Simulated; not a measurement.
**What a change does: single-point calculation on Si2N**

System: Si2N (3 atoms in the cell).
Method of run A: DFT PBE, scalar-relativistic, plane waves, PAW, spin-polarised.

The structure was made by a generator, so it may or may not be a known phase. Text and figures count atoms from 1; the logs count them from 0 in places.

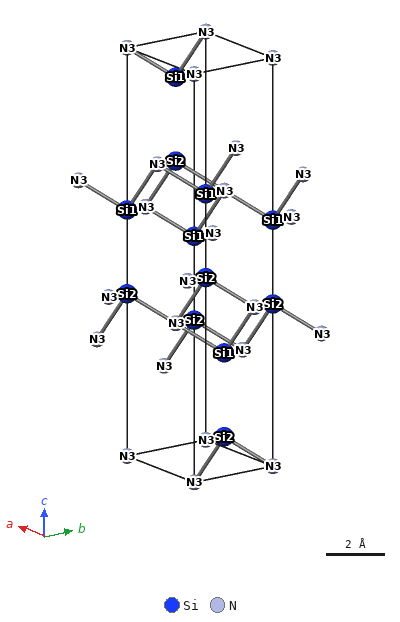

Figure 1. The structure as given in the input (ball-and-stick view of the cell 3 times as large as that of the calculation, set on its symmetry axes, seen at an oblique angle; bonded neighbours outside the cell are drawn too; atoms are numbered from 1 in the order of the input). Near neighbours in the crystal (not all of them lie inside the picture): Si has 3 N at 2.01 Å; N has 6 Si at 2.01 Å.

## The input, run A
```yaml
crystal:
  lattice:
    - [1.47821762, 0.85344934, 5.48358996]
    - [-1.47821762, 0.85344934, 5.48358996]
    - [0.0, -1.70689868, 5.48358996]
  atoms:
    - { symbol: Si, position: [0.60266238, 0.60266238, 0.60266238] }
    - { symbol: Si, position: [0.39733762, 0.39733762, 0.39733762] }
    - { symbol: "N", position: [0.0, 0.0, 0.0], spin: 1.0 }
basis:
  ecutwfc: 420
kpoints:
  mp_grid: { grid: [6, 6, 6] }
hamiltonian:
  xc: pbe
scf:
  occupations: { method: gaussian, width: 0.1 }
  lower_state_search: "off"
output:
  forces: true
  stress: true
  eigenvalues: true
  populations: true
magnetization:
  spin_polarized: true
```

Launched with:
```bash
dft run input.yaml --threads 1 --pin off --max-ram 2560MiB --backend cpu --events-out ev --progress --plain --runs-dir out
```

Hardware: 1 thread of Arm Neoverse V1, 24 GiB of memory available, shared host.

## Output, shortened to warnings, some set-up lines, iterations and results (run A)
```
WARN: the starting moments were not kept: the SCF closed with an absolute magnetisation of 1.4e-6 μB, where they sum to 1 μB in size (1 site). That is at most 0.1 of that sum. Measured as dr2_m measures the in/out step, that magnetisation stands 1.9e-13 eV from none, at or under the dr2_threshold of 1.0e-7 eV: it is no larger than a step whose dr2_m would equal this threshold. The system may hold …
Basis set: ecut = 420 eV, 793 PW (Γ), FFT grids on a1−a3, a2−a3, a3, exchange–correlation on 40×40×80 points (8 copies of the dense FFT grid, shifted against one another)
Symmetry: 12 space group operations
k-points: 32 of 216
Initial density: superposition of atomic densities (chi_scale 0.1, normalization cell, long waves kept (reshape's long-wave potential 0.26 eV rms))
[...]
SCF iter   1: F=—  HF=-1652.709212 eV  |F-HF|=—  |Δ(HF+E_count)|=         —  Δρ=4.78e-2 (↑2.73e-2 ↓4.78e-2)  dr2=1.46e0  dr2_m=3.52e-1  M=0.164 μB ∫|m|=0.205 μB  β_m=0.30  …
SCF iter   2: F=—  HF=-1652.610239 eV  |F-HF|=—  |Δ(HF+E_count)|=   9.90e-2  Δρ=3.16e-2 (↑2.38e-2 ↓3.16e-2)  dr2=6.99e-1  dr2_m=2.08e-1  M=0.111 μB ∫|m|=0.165 μB  β_m=0.30  …
SCF iter   3: F=—  HF=-1652.492090 eV  |F-HF|=—  |Δ(HF+E_count)|=   1.18e-1  Δρ=1.93e-2 (↑1.72e-2 ↓1.93e-2)  dr2=2.10e-2  dr2_m=1.21e-1  M=0.072 μB ∫|m|=0.131 μB  β_m=0.30  …
SCF iter   4: F=—  HF=-1652.523447 eV  |F-HF|=—  |Δ(HF+E_count)|=   3.14e-2  Δρ=1.47e-2 (↑1.47e-2 ↓1.31e-2)  dr2=5.37e-3  dr2_m=7.08e-2  M=0.055 μB ∫|m|=0.105 μB  β_m=0.30  …
SCF iter   5: F=—  HF=-1652.542252 eV  |F-HF|=—  |Δ(HF+E_count)|=   1.88e-2  Δρ=1.06e-2 (↑1.02e-2 ↓1.06e-2)  dr2=7.21e-4  dr2_m=4.12e-2  M=0.041 μB ∫|m|=0.084 μB  β_m=0.30  …
[... 7 lines ...]
SCF iter  13: F=-1652.568590 eV  HF=-1652.568590 eV  |F-HF|=9.84e-9  |Δ(HF+E_count)|=   8.69e-8  Δρ=3.78e-6 (↑3.78e-6 ↓2.82e-6)  dr2=1.70e-8  dr2_m=1.33e-9  M=0.000 μB …
SCF iter  14: F=-1652.568590 eV  HF=-1652.568590 eV  |F-HF|=5.93e-10  |Δ(HF+E_count)|=  5.17e-10  Δρ=8.83e-7 (↑8.83e-7 ↓8.64e-7)  dr2=1.16e-10  dr2_m=2.66e-10  M=0.000 μB …
SCF iter  15: F=-1652.568590 eV  HF=-1652.568590 eV  |F-HF|=4.91e-11  |Δ(HF+E_count)|=   1.03e-9  Δρ=2.36e-7 (↑2.28e-7 ↓2.36e-7)  dr2=8.56e-13  dr2_m=2.03e-11  M=0.000 μB …
SCF iter  16: F=-1652.568590 eV  HF=-1652.568590 eV  |F-HF|=4.55e-13  |Δ(HF+E_count)|=  7.37e-11  Δρ=4.66e-8 (↑4.66e-8 ↓3.71e-8)  dr2=2.04e-13  dr2_m=6.36e-13  M=0.000 μB …
SCF 1 converged in 16 iterations: F = -1652.568590 eV  dr2 = 2.04e-13
SCF converged after 16 iterations
Magnetization: 0.0000 μB (6.5000 up, 6.5000 down)
Absolute magnetization: 0.0000 μB (∫|ρ↑−ρ↓|, with the PAW one-centre terms)
Spin contamination: 0.0000 ħ² per cell (⟨S²⟩ above its minimum at these occupations)
Per-site moments (μB) at R_I (Å): [(1.341224465388132e-7, 0.8272803652741996), (1.3412244653907955e-7, 0.8272803652741992), (-8.431670272949055e-8, 0.8272803652741992)]
Free energy (F): -1652.568590 eV
Harris-Foulkes:  -1652.568590 eV  (|F-HF|=4.55e-13)
Internal energy: -1652.563469 eV  (E = F + TS)
E sigma→0 (E₀):  -1652.566030 eV
Entropy (-TS):   -0.005121 eV (-1.707 meV/atom)
Fermi energy:    9.159815 eV
--- Per-component energies (eV) ---
  E_band       = 10.710536
  E_kinetic    = 215.365229
  E_local      = -465.234305  (includes V_loc(G=0)·N_el)
  E_nonlocal   = 98.696029
  E_hartree    = 178.366976
  E_xc         = -172.711839
  E_vxc        = -172.693574  (∫ρ·V_xc dr)
  E_paw        = -1150.835887  (= ΣΔE_a)
  E_vpaw       = -22.156900  (= ΣTr[D̂ρ^β])
  E_aug_tail   = 0.000104  (compensation charges beyond the density's cutoff)
  E_ewald      = -356.209777
  E_smearing   = -0.005121  (= −TS)
  E_closure    = 0.000000  (closes the sum)
  Σ components = -1652.568590   (vs F -1652.568590, Δ=0.00e0)
--- Forces (eV/Å), atoms counted from 1 ---
  atom   1  Si     0.00000000     0.00000000    -3.99717020
  atom   2  Si     0.00000000    -0.00000000     3.99717020
  atom   3  N      0.00000000    -0.00000000     0.00000000
  max |Σ_I F_I| component: 1.33e-15 eV/Å
--- Stress (GPa, compression-positive) ---
        5.337022       0.000000       0.000000
        0.000000       5.337022      -0.000000
        0.000000      -0.000000      31.983751
  P = ⅓ Tr σ = 14.2193 GPa (142.193 kbar)
--- Löwdin populations: 3 sites ---
  site symbol       q [e]    m [muB]
     0     Si      3.4805     0.0000
     1     Si      3.4805     0.0000
     2      N      5.7937    -0.0000
  spilling = 0.018864 (of n_electrons = 13.000000)
```

The input of run B differs as follows (lines with − go, lines with + come):
```diff
-    - [1.47821762, 0.85344934, 5.48358996]
-    - [-1.47821762, 0.85344934, 5.48358996]
-    - [0.0, -1.70689868, 5.48358996]
+    - [1.3607869615, 0.7856507185, 5.4351920613]
+    - [-1.3607869615, 0.7856507185, 5.4351920613]
+    - [0.0, -1.571301437, 5.4351920613]
-    - { symbol: Si, position: [0.60266238, 0.60266238, 0.60266238] }
-    - { symbol: Si, position: [0.39733762, 0.39733762, 0.39733762] }
+    - { symbol: Si, position: [0.5847561088, 0.5847561088, 0.5847561088] }
+    - { symbol: Si, position: [0.4152438912, 0.4152438912, 0.4152438912] }
```

Predict how the results change.

With the same functional and potentials, run B lies 543.5 meV per atom lower. The pressure goes from 14.22 to −0.01 GPa. The largest force goes from 3.997 to 0.000 eV/Å. The volume per atom goes from 13.84 to 11.62 Å³. The number of SCF iterations is the same. The plane waves at Γ go from 793 to 697.

## Output, shortened to warnings, some set-up lines, iterations and results (run B)
```
WARN: the starting moments were not kept: the SCF closed with an absolute magnetisation of 1.6e-6 μB, where they sum to 1 μB in size (1 site). That is at most 0.1 of that sum. Measured as dr2_m measures the in/out step, that magnetisation stands 3.7e-13 eV from none, at or under the dr2_threshold of 1.0e-7 eV: it is no larger than a step whose dr2_m would equal this threshold. The system may hold …
Basis set: ecut = 420 eV, 697 PW (Γ), FFT grids on a1−a3, a2−a3, a3, exchange–correlation on 40×40×80 points (8 copies of the dense FFT grid, shifted against one another)
Symmetry: 12 space group operations
k-points: 32 of 216
Initial density: superposition of atomic densities (chi_scale 0.1, normalization cell, long waves kept (reshape's long-wave potential 0.40 eV rms))
[...]
SCF iter   1: F=—  HF=-1654.343515 eV  |F-HF|=—  |Δ(HF+E_count)|=         —  Δρ=5.07e-2 (↑3.09e-2 ↓5.07e-2)  dr2=1.28e0  dr2_m=3.56e-1  M=0.125 μB ∫|m|=0.241 μB  β_m=0.30  …
SCF iter   2: F=—  HF=-1654.277293 eV  |F-HF|=—  |Δ(HF+E_count)|=   6.62e-2  Δρ=3.40e-2 (↑2.66e-2 ↓3.40e-2)  dr2=7.25e-1  dr2_m=2.04e-1  M=0.104 μB ∫|m|=0.195 μB  β_m=0.30  …
SCF iter   3: F=—  HF=-1654.127831 eV  |F-HF|=—  |Δ(HF+E_count)|=   1.49e-1  Δρ=2.25e-2 (↑1.73e-2 ↓2.25e-2)  dr2=4.66e-2  dr2_m=1.18e-1  M=0.116 μB ∫|m|=0.169 μB  β_m=0.30  …
SCF iter   4: F=—  HF=-1654.154018 eV  |F-HF|=—  |Δ(HF+E_count)|=   2.62e-2  Δρ=1.57e-2 (↑1.57e-2 ↓1.42e-2)  dr2=6.42e-3  dr2_m=6.84e-2  M=0.103 μB ∫|m|=0.144 μB  β_m=0.30  …
SCF iter   5: F=—  HF=-1654.172283 eV  |F-HF|=—  |Δ(HF+E_count)|=   1.83e-2  Δρ=1.12e-2 (↑1.12e-2 ↓1.12e-2)  dr2=1.54e-4  dr2_m=4.00e-2  M=0.088 μB ∫|m|=0.121 μB  β_m=0.30  …
[... 7 lines ...]
SCF iter  13: F=—  HF=-1654.198984 eV  |F-HF|=—  |Δ(HF+E_count)|=   6.12e-6  Δρ=4.07e-5 (↑4.07e-5 ↓3.63e-5)  dr2=5.25e-7  dr2_m=3.97e-7  M=0.003 μB ∫|m|=0.003 μB  β_m=0.88  …
SCF iter  14: F=-1654.198986 eV  HF=-1654.198986 eV  |F-HF|=7.75e-9  |Δ(HF+E_count)|=   1.68e-6  Δρ=4.82e-6 (↑4.82e-6 ↓3.80e-6)  dr2=3.68e-9  dr2_m=5.54e-9  M=0.000 μB …
SCF iter  15: F=-1654.198986 eV  HF=-1654.198986 eV  |F-HF|=2.18e-10  |Δ(HF+E_count)|=   2.04e-8  Δρ=5.63e-7 (↑5.63e-7 ↓4.66e-7)  dr2=2.01e-11  dr2_m=8.27e-11  M=0.000 μB …
SCF iter  16: F=-1654.198986 eV  HF=-1654.198986 eV  |F-HF|=2.73e-12  |Δ(HF+E_count)|=  3.26e-10  Δρ=6.88e-8 (↑6.09e-8 ↓6.88e-8)  dr2=2.73e-12  dr2_m=9.56e-13  M=-0.000 μB …
SCF 1 converged in 16 iterations: F = -1654.198986 eV  dr2 = 2.73e-12
SCF converged after 16 iterations
Magnetization: -0.0000 μB (6.5000 up, 6.5000 down)
Absolute magnetization: 0.0000 μB (∫|ρ↑−ρ↓|, with the PAW one-centre terms)
Spin contamination: 0.0000 ħ² per cell (⟨S²⟩ above its minimum at these occupations)
Per-site moments (μB) at R_I (Å): [(3.1206881307909626e-9, 0.8506718651278289), (3.1206881301220257e-9, 0.8506718651278289), (-3.742555490030716e-7, 0.8506718651278289)]
Free energy (F): -1654.198986 eV
Harris-Foulkes:  -1654.198986 eV  (|F-HF|=2.73e-12)
Internal energy: -1654.189258 eV  (E = F + TS)
E sigma→0 (E₀):  -1654.194122 eV
Entropy (-TS):   -0.009728 eV (-3.243 meV/atom)
Fermi energy:    11.100838 eV
--- Per-component energies (eV) ---
  E_band       = 46.522873
  E_kinetic    = 215.185411
  E_local      = -318.792207  (includes V_loc(G=0)·N_el)
  E_nonlocal   = 95.480721
  E_hartree    = 125.025486
  E_xc         = -172.656424
  E_vxc        = -172.913287  (∫ρ·V_xc dr)
  E_paw        = -1151.125951  (= ΣΔE_a)
  E_vpaw       = -22.488829  (= ΣTr[D̂ρ^β])
  E_aug_tail   = 0.000107  (compensation charges beyond the density's cutoff)
  E_ewald      = -447.306401
  E_smearing   = -0.009728  (= −TS)
  E_closure    = -0.000000  (closes the sum)
  Σ components = -1654.198986   (vs F -1654.198986, Δ=0.00e0)
--- Forces (eV/Å), atoms counted from 1 ---
  atom   1  Si     0.00000000     0.00000000     0.00014955
  atom   2  Si    -0.00000000    -0.00000000    -0.00014955
  atom   3  N     -0.00000000     0.00000000    -0.00000000
  max |Σ_I F_I| component: 4.63e-18 eV/Å
--- Stress (GPa, compression-positive) ---
       -0.008805       0.000000       0.000000
        0.000000      -0.008805      -0.000000
        0.000000       0.000000       0.001329
  P = ⅓ Tr σ = -0.0054 GPa (-0.054 kbar)
--- Löwdin populations: 3 sites ---
  site symbol       q [e]    m [muB]
     0     Si      3.4745    -0.0000
     1     Si      3.4745    -0.0000
     2      N      5.8285    -0.0000
  spilling = 0.017112 (of n_electrons = 13.000000)
```

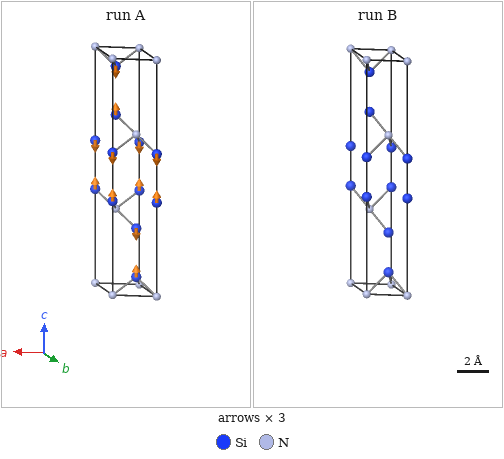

Figure 2. The two input geometries at one scale (ball-and-stick view of the cell 3 times as large as that of the calculation, set on its symmetry axes, seen at an oblique angle). The orange arrows on the first give the shifts of the atoms relative to the cell, with their mean removed, magnified 3 times. The largest moves relative to the cell, 0.29 Å, are those of Si atoms. N stays in place. (The mean shift of all atoms is removed.) Cell: a = b 2.956 → 2.722 Å (−7.9 %), c 16.451 → 16.306 Å (−0.9 %). Volume −16.0 %. Among the contacts that change: N–Si 2.006 → 2.062 Å.

## The two runs side by side

```csv
quantity,run A,run B
outcome,converged,converged
free energy per atom (eV),−550.8562,−551.3997
"energy per atom, smearing taken to zero (eV)",−550.8553,−551.3980
gap on the mesh (eV),0.00,0.00
net moment of the cell (μB),0.00,0.00
absolute moment of the cell (μB),0.00,0.00
pressure (GPa),14.22,−0.01
volume per atom (Å³),13.84,11.62
largest force (eV/Å),3.997,0.000
SCF iterations,16,16
irreducible k-points,32,32
plane waves at Γ,793,697
wall time (shared host),4.6 s,3.9 s
```

For both runs: Warnings: some starting moments were not kept.
